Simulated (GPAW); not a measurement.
The F K edge of atom 3 in Ca2NF (R-3m), with 6 Ca at 2.63 Å (octahedral, site symmetry -3m), was computed in 2 ways: full core hole (charged cell) and no core hole. Program and functional: GPAW, LDA, Gaussian full width 0.9 eV up to 4 eV, rising linearly to 3.5 eV at 25 eV; cells of 4 and 16 atoms (the run without a hole in the smaller).

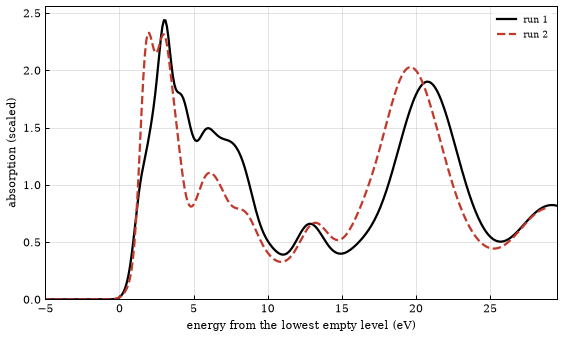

Each run is counted from its own lowest empty level or Fermi level and scaled to a mean of 1 over its first 20 eV.

**Question.** Which run is which?

Run 1: no core hole (area from −2 to 6 eV 8.4, main maxima 3.0 eV (2.44), 6.0 eV (1.49), 12.9 eV (0.66) and 20.8 eV (1.90)). Run 2: full core hole (charged cell) (area from −2 to 6 eV 7.8, main maxima 2.0 eV (2.33), 3.0 eV (2.31), 6.1 eV (1.11) and 19.6 eV (2.03)). With each curve scaled to its own mean, the area from −2 to 6 eV with the hole is 7.8 against 8.4, and the centre of weight from −1 to 20 eV moves by +1.0 eV (first and strongest maxima below 20 eV: 3.0 eV (2.44), 6.0 eV (1.49) and 12.9 eV (0.66) without the hole, 2.0 eV (2.33), 3.0 eV (2.31) and 19.6 eV (2.03) with it); the shape changes all the same, by 30 % r.m.s.

What the underlying runs cost (GPAW, LDA, Ca2NF, cutoff 500 eV), all on 4 MPI ranks of Arm Neoverse V2, shared host:

| run | atoms | k-mesh | spectrum's k-mesh | empty bands | core hole | wall time |
| --- | --- | --- | --- | --- | --- | --- |
| SCF | 4 | 8×8×8 | – | – | – | 36 s |
| core-level spectrum | 4 | 8×8×8 | 7×7×7 | 41 | – | 73 s |
| core-level spectrum | 16 | 3×3×3 | 4×4×4 | 153 | FCH | 4.8 min |

[Hosts, paths, dates, database ids (printed as entryN), source tags and the programs' standing remarks are cut or masked in the printed files.]

[Lists of maxima count a maximum above −3 eV only where it reaches 4 % of the highest in the window and stands out from its surroundings by 2 % of it (1.5 % where it reaches 55 %); shoulders and weaker maxima are passed over, and of the rest the first, up to two pre-edge ones and the few strongest are named.]
